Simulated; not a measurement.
**Two runs on AlCu**

System: AlCu (2 atoms in the cell).
Method of the first run: DFT r2SCAN, scalar-relativistic, plane waves, PAW, no spin polarisation.

The structure derives from a Materials Project entry. Text and figures count atoms from 1; the logs count them from 0 in places.

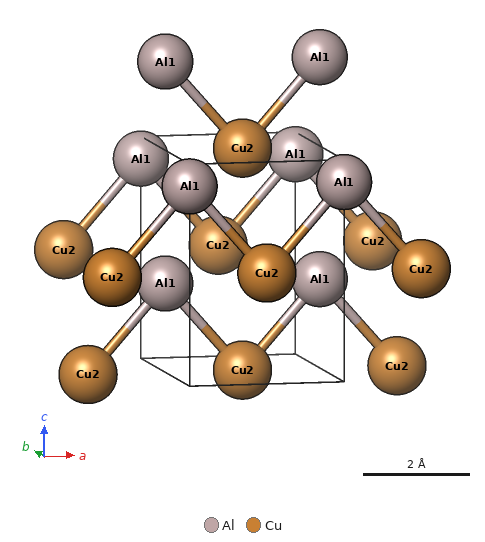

The structure as given in the input (ball-and-stick view of the cell 2 times as large as that of the calculation, set on its symmetry axes, seen slightly off an axis; bonded neighbours outside the cell are drawn too; atoms are numbered from 1 in the order of the input). An atom can appear more than once, as a periodic image.

## The input, the first run
```yaml
crystal:
  lattice:
    - [2.997509, 0.0, 0.0]
    - [0.0, 2.997509, 0.0]
    - [0.0, 0.0, 2.997509]
  atoms:
    - { symbol: Al, position: [0.0, -0.1000831023, -0.1000831023] }
    - { symbol: Cu, position: [0.5, 0.5, 0.5] }
basis:
  ecutwfc: 500
kpoints:
  mp_grid: { grid: [16, 16, 16] }
hamiltonian:
  xc: r2scan
scf:
  occupations: { method: gaussian, width: 0.15 }
output:
  forces: true
  stress: true
  eigenvalues: true
```

Launched with:
```bash
dft run input.yaml --threads 1 --pin off --max-ram 2560MiB --backend cpu --events-out ev --progress --plain --runs-dir out
```

Hardware: 1 thread of Arm Neoverse V2, 24 GiB of memory available, shared host.

## Output, shortened to warnings, some set-up lines, iterations and results (the first run)
```
Basis set: ecut = 500 eV, 691 PW (Γ), exchange–correlation on 96×96×96 points (64 copies of the dense FFT grid, shifted against one another)
Symmetry: 4 space group operations
k-points: 657 of 4096 (time reversal used)
Initial density: superposition of atomic densities (neutral atoms: chi_scale 0, normalization atom), corrected by the library's trained network
[...]
SCF iter   1: F=—  HF=-7171.568038 eV  |F-HF|=—  |Δ(HF+E_count)|=         —  Δρ=2.71e-2  dr2=1.36e-1  dr2_τ=8.25e-3  ethr=1.77e-3  ⟨swp⟩=4.2  Hψ=44116  notcnv=0
SCF iter   2: F=—  HF=-7171.573314 eV  |F-HF|=—  |Δ(HF+E_count)|=   5.28e-3  Δρ=1.57e-2  dr2=3.09e-2  dr2_τ=7.96e-4  ethr=6.19e-4  ⟨swp⟩=2.0  Hψ=21613  notcnv=0  defer=29
SCF iter   3: F=—  HF=-7171.557345 eV  |F-HF|=—  |Δ(HF+E_count)|=   1.60e-2  Δρ=2.63e-3  dr2=2.38e-3  dr2_τ=1.31e-5  ethr=1.41e-4  ⟨swp⟩=2.3  Hψ=17284  notcnv=0  defer=29
SCF iter   4: F=—  HF=-7171.556478 eV  |F-HF|=—  |Δ(HF+E_count)|=   8.68e-4  Δρ=1.05e-3  dr2=1.96e-4  dr2_τ=1.36e-6  ethr=1.08e-5  ⟨swp⟩=2.0  Hψ=15238  notcnv=0  defer=29
SCF iter   5: F=—  HF=-7171.556515 eV  |F-HF|=—  |Δ(HF+E_count)|=   3.72e-5  Δρ=2.35e-4  dr2=1.34e-5  dr2_τ=2.67e-7  ethr=8.90e-7  ⟨swp⟩=2.3  Hψ=14650  notcnv=0  defer=29
SCF iter   6: F=—  HF=-7171.556507 eV  |F-HF|=—  |Δ(HF+E_count)|=   7.66e-6  Δρ=1.03e-4  dr2=3.27e-6  dr2_τ=2.84e-8  ethr=6.07e-8  ⟨swp⟩=2.0  Hψ=13440  notcnv=0  defer=29
SCF iter   7: F=—  HF=-7171.556507 eV  |F-HF|=—  |Δ(HF+E_count)|=   4.84e-7  Δρ=3.26e-5  dr2=1.96e-7  dr2_τ=4.86e-10  ethr=1.49e-8  ⟨swp⟩=2.3  Hψ=13318  notcnv=0  defer=29
SCF iter   8: F=-7171.556507 eV  HF=-7171.556507 eV  |F-HF|=8.23e-9  |Δ(HF+E_count)|=  9.28e-11  Δρ=8.34e-6  dr2=1.15e-8  dr2_τ=5.71e-11  ethr=4.55e-10  ⟨swp⟩=4.2  Hψ=31933  …
SCF 1 converged in 8 iterations: F = -7171.556507 eV  dr2 = 1.15e-8
SCF converged after 8 iterations
Free energy (F): -7171.556507 eV
Harris-Foulkes:  -7171.556507 eV  (|F-HF|=8.23e-9)
Internal energy: -7171.550367 eV  (E = F + TS)
E sigma→0 (E₀):  -7171.553437 eV
Entropy (-TS):   -0.006140 eV (-3.070 meV/atom)
Fermi energy:    12.971326 eV
--- Per-component energies (eV) ---
  E_band       = -462.309382
  E_kinetic    = 324.607050
  E_local      = -5244.188211  (includes V_loc(G=0)·N_el)
  E_nonlocal   = 402.037185
  E_hartree    = 2346.526570
  E_xc         = -121.666351
  E_vxc        = -158.170009  (∫ρ·V_xc dr)
  E_paw        = -2149.009329  (= ΣΔE_a)
  E_vpaw       = -490.393450  (= ΣTr[D̂ρ^β])
  E_aug_tail   = 0.000149  (compensation charges beyond the density's cutoff)
  E_vtau       = 10.755118  (kinetic-family band-sum trace: ∫τ·v_τ [+ j·A + Jᵃ·Aᵃ] dr)
  E_ewald      = -2729.496215
  E_core_change = -0.361216  (= ΣΔE_core)
  E_smearing   = -0.006140  (= −TS)
  E_closure    = -0.000000  (closes the sum)
  Σ components = -7171.556507   (vs F -7171.556507, Δ=0.00e0)
--- Forces (eV/Å), atoms counted from 1 ---
  atom   1  Al     0.00000000     1.57431724     1.57431724
  atom   2  Cu     0.00000000    -1.57434958    -1.57434958
  max |Σ_I F_I| component: 3.23e-5 eV/Å
--- Stress (GPa, compression-positive) ---
        7.014759      -0.000000       0.000000
       -0.000000       2.189214       9.442342
        0.000000       9.442342       2.189214
  P = ⅓ Tr σ = 3.7977 GPa (37.977 kbar)
```

The input of the second run differs as follows (lines with − go, lines with + come):
```diff
-    - { symbol: Al, position: [0.0, -0.1000831023, -0.1000831023] }
+    - { symbol: Al, position: [0.0, -0.1000831023, 0.0] }
```

Predict how the results change.

With the same functional and potentials, the second run lies 118.4 meV per atom lower. The pressure goes from 3.80 to −0.85 GPa. The largest force goes from 2.226 to 1.191 eV/Å. The number of SCF iterations is the same. The irreducible k-points go from 657 to 405. On the same kind of shared host the second run took about 0.62 times as long.

## Output, shortened to warnings, some set-up lines, iterations and results (the second run)
```
Basis set: ecut = 500 eV, 691 PW (Γ), exchange–correlation on 96×96×96 points (64 copies of the dense FFT grid, shifted against one another)
Symmetry: 8 space group operations
k-points: 405 of 4096 (time reversal used)
Initial density: superposition of atomic densities (neutral atoms: chi_scale 0, normalization atom), corrected by the library's trained network
[...]
SCF iter   1: F=—  HF=-7171.804596 eV  |F-HF|=—  |Δ(HF+E_count)|=         —  Δρ=2.65e-2  dr2=1.32e-1  dr2_τ=6.83e-3  ethr=1.77e-3  ⟨swp⟩=4.1  Hψ=27167  notcnv=0
SCF iter   2: F=—  HF=-7171.809957 eV  |F-HF|=—  |Δ(HF+E_count)|=   5.36e-3  Δρ=1.60e-2  dr2=3.24e-2  dr2_τ=7.49e-4  ethr=5.98e-4  ⟨swp⟩=2.0  Hψ=13326  notcnv=0  defer=19
SCF iter   3: F=—  HF=-7171.794114 eV  |F-HF|=—  |Δ(HF+E_count)|=   1.58e-2  Δρ=2.52e-3  dr2=2.28e-3  dr2_τ=1.29e-5  ethr=1.47e-4  ⟨swp⟩=2.2  Hψ=10505  notcnv=0  defer=19
SCF iter   4: F=—  HF=-7171.793252 eV  |F-HF|=—  |Δ(HF+E_count)|=   8.62e-4  Δρ=1.05e-3  dr2=2.01e-4  dr2_τ=1.31e-6  ethr=1.04e-5  ⟨swp⟩=2.0  Hψ=9399  notcnv=0  defer=19
SCF iter   5: F=—  HF=-7171.793284 eV  |F-HF|=—  |Δ(HF+E_count)|=   3.24e-5  Δρ=1.81e-4  dr2=9.68e-6  dr2_τ=2.28e-7  ethr=9.12e-7  ⟨swp⟩=2.2  Hψ=8807  notcnv=0  defer=19
SCF iter   6: F=—  HF=-7171.793278 eV  |F-HF|=—  |Δ(HF+E_count)|=   5.87e-6  Δρ=1.03e-4  dr2=3.27e-6  dr2_τ=3.14e-8  ethr=4.40e-8  ⟨swp⟩=2.4  Hψ=8861  notcnv=0  defer=19
SCF iter   7: F=—  HF=-7171.793278 eV  |F-HF|=—  |Δ(HF+E_count)|=   4.60e-7  Δρ=3.20e-5  dr2=2.02e-7  dr2_τ=5.70e-10  ethr=1.49e-8  ⟨swp⟩=2.0  Hψ=7689  notcnv=0  defer=19
SCF iter   8: F=-7171.793278 eV  HF=-7171.793278 eV  |F-HF|=7.25e-9  |Δ(HF+E_count)|=   5.69e-9  Δρ=7.79e-6  dr2=1.02e-8  dr2_τ=5.42e-11  ethr=4.55e-10  ⟨swp⟩=4.2  Hψ=19796  …
SCF 1 converged in 8 iterations: F = -7171.793278 eV  dr2 = 1.02e-8
SCF converged after 8 iterations
Free energy (F): -7171.793278 eV
Harris-Foulkes:  -7171.793278 eV  (|F-HF|=7.25e-9)
Internal energy: -7171.786914 eV  (E = F + TS)
E sigma→0 (E₀):  -7171.790096 eV
Entropy (-TS):   -0.006364 eV (-3.182 meV/atom)
Fermi energy:    13.016321 eV
--- Per-component energies (eV) ---
  E_band       = -460.344325
  E_kinetic    = 323.940692
  E_local      = -5233.680694  (includes V_loc(G=0)·N_el)
  E_nonlocal   = 401.653137
  E_hartree    = 2342.511980
  E_xc         = -121.459037
  E_vxc        = -157.832422  (∫ρ·V_xc dr)
  E_paw        = -2148.828492  (= ΣΔE_a)
  E_vpaw       = -490.136114  (= ΣTr[D̂ρ^β])
  E_aug_tail   = 0.000149  (compensation charges beyond the density's cutoff)
  E_vtau       = 10.696772  (kinetic-family band-sum trace: ∫τ·v_τ [+ j·A + Jᵃ·Aᵃ] dr)
  E_ewald      = -2735.563434
  E_core_change = -0.361216  (= ΣΔE_core)
  E_smearing   = -0.006364  (= −TS)
  E_closure    = 0.000000  (closes the sum)
  Σ components = -7171.793278   (vs F -7171.793278, Δ=0.00e0)
--- Forces (eV/Å), atoms counted from 1 ---
  atom   1  Al    -0.00000000     1.19080829     0.00000000
  atom   2  Cu     0.00000000    -1.19083741     0.00000000
  max |Σ_I F_I| component: 2.91e-5 eV/Å
--- Stress (GPa, compression-positive) ---
        0.171985       0.000000       0.000000
        0.000000      -2.882302       0.000000
        0.000000       0.000000       0.171985
  P = ⅓ Tr σ = -0.8461 GPa (-8.461 kbar)
```

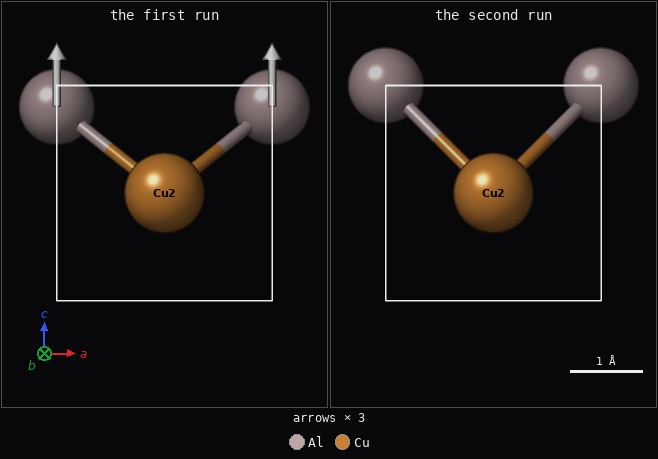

The two input geometries at one scale (ball-and-stick view of the cell of the calculation, along the b axis). The white arrows on the first give the shifts of the atoms relative to the cell, magnified 3 times. The atom that moves furthest is the Al atom (0.30 Å). Cu stays in place. The lattice vectors keep their values. Among the contacts that change: Al–Cu 2.630 → 2.435 Å, Al–Cu 2.263 → 2.435 Å.

## The two runs side by side

| quantity | the first run | the second run |
| --- | --- | --- |
| outcome | converged | converged |
| free energy per atom (eV) | −3585.7783 | −3585.8966 |
| energy per atom, smearing taken to zero (eV) | −3585.7767 | −3585.8950 |
| gap on the mesh (eV) | 0.00 | 0.00 |
| pressure (GPa) | 3.80 | −0.85 |
| largest force (eV/Å) | 2.226 | 1.191 |
| SCF iterations | 8 | 8 |
| irreducible k-points | 657 | 405 |
| plane waves at Γ | 691 | 691 |
| wall time (shared host) | 52 s | 32 s |
